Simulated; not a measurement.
# PbO₂: electron bands

A single layer of PbO₂ with a hexagonal cell, 2.1 Å from its lowest to its highest nuclei; a = 3.413 Å in the plane. The plot shows bands computed with PBE (a plane-wave cutoff of 420 eV and 8 × 8 × 1 k-points). Zero is the top of the valence band.

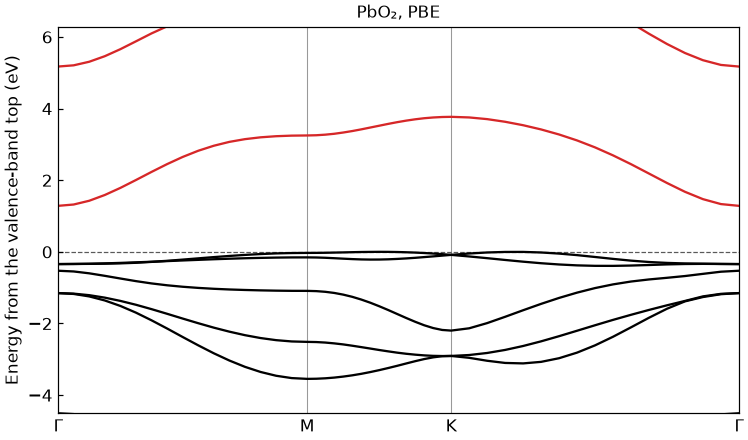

**Where on the path is the highest filled state?** Between K and M (about 50 % of the way from K). Another maximum, between K and Γ (about 25 % of the way from K), lies only 2 meV lower.

**Where does the lowest empty state lie?** At Γ.

**Is the gap on this path direct, and how large is it?** Indirect, 1.28 eV; the smallest vertical gap is 1.63 eV.

Gaps from PBE tend to fall short of measured ones, often by a third or more. Spin–orbit coupling is left out.

Measured cost: 1.3 s on 4 threads of Intel Xeon Platinum 8559C (Emerald Rapids), shared host (SCF and bands, PBE, PbO2, 3 atoms, k-mesh 8×8×1, cutoff 420 eV).
